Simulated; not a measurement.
**MgSnH3 (charge +1): single-point calculation**

The run: single-point calculation of MgSnH3, charge +1. Method and program: RHF-CCSD(T), frozen core/def2-TZVPP.

The geometry is a minimum found at another level. The geometry comes from this level: PBE0-D4/def2-TZVP.

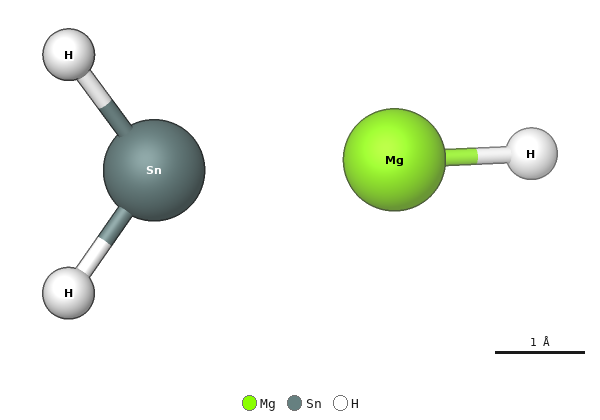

*The input geometry (ball-and-stick view, seen at a tilt). Sticks mark near contacts.*

Bond lengths as drawn: H–Mg 1.67 Å and H–Sn 1.71 Å.

## Input file
```yaml
crystal:
  periodic: [false, false, false]
  atoms:
    - {symbol: Mg, position_ang: [0.664767, -1.410840, 0.969672]}
    - {symbol: Sn, position_ang: [-0.394994, 0.835187, -0.573397]}
    - {symbol: H, position_ang: [1.271674, -2.691702, 1.848037]}
    - {symbol: H, position_ang: [-1.829730, 0.872270, -1.504921]}
    - {symbol: H, position_ang: [0.288273, 2.395075, -0.739382]}
basis:
  gaussian: {orbitals: def2-TZVPP}
total_charge: 1
correlation: {method: ccsd_t}
```

Run on 2 threads of Intel Xeon, 31 GiB of memory available, shared host.

Run as:
```bash
dft run in.yaml --threads 2 --pin off --events-out ev --progress --plain --max-ram 4352MiB
```

## What the program printed
```
Functional definition: HF
  name "HF"
  cite "Fock, Z. Phys. 61, 126 (1930) doi:10.1007/BF01340294"
  parent pbe
  exchange = exact_x
  correlation = 0
971 factors; integrals over basis functions are off by at most 9.7e-4 eV
mean field evaluation 1: about -11276.6617 eV, gradient 1.2e1 eV
mean field evaluation 2: about -11276.7057 eV, gradient 1.2e1 eV
mean field evaluation 4: about -11277.4941 eV, gradient 1.5e0 eV
mean field evaluation 8: about -11277.5038 eV, gradient 1.1e-3 eV
mean field evaluation 16: about -11277.5034 eV, gradient 2.2e-1 eV
mean field -11277.50380903 eV, -414.4406208153 hartree, gradient 8.0e-6 eV, S^2 0.000000; 0 other end points of the search recorded, 0 dependent functions left out
5 core orbitals not correlated: weight in the atoms' cores, before any rotation towards them, 1.000 or more for the frozen orbitals, at most 0.000 for the correlated occupied ones
reference -11277.50380903 eV, -414.4406208153 hartree; 13, 13 occupied and 106, 106 virtual orbitals, 971 factors
second order -13.66567967 eV of doubles, -0.00000000 eV of singles
cycle   1  -13.89055986 eV  change   -2.2e-1 eV  update   8.5e-2
cycle   2  -14.26475889 eV  change   -3.7e-1 eV  update   2.8e-2
cycle   3  -14.29951151 eV  change   -3.5e-2 eV  update   1.2e-2
cycle   4  -14.29342934 eV  change    6.1e-3 eV  update   4.0e-3
cycle   5  -14.29370615 eV  change   -2.8e-4 eV  update   1.6e-3
cycle   6  -14.29407783 eV  change   -3.7e-4 eV  update   5.9e-4
cycle   7  -14.29396685 eV  change    1.1e-4 eV  update   2.3e-4
cycle   8  -14.29394191 eV  change    2.5e-5 eV  update   7.6e-5
cycle   9  -14.29396838 eV  change   -2.6e-5 eV  update   2.3e-5
perturbative correction -0.26409000 eV, -0.0097051286 hartree
Total energy: -11292.06186742 eV, -414.9756195931 hartree
```

## Summary

```tsv
quantity	value
outcome	converged
total energy	−11292.0619 eV
mean-field energy	−11277.5038 eV
CCSD correlation	−14.2940 eV
(T) correction	−0.2641 eV
T1 diagnostic	0.013
SCF solution under orbital rotations	stable
wall time	9 s (CPU time 17 s)
peak memory	0.71 GiB
```
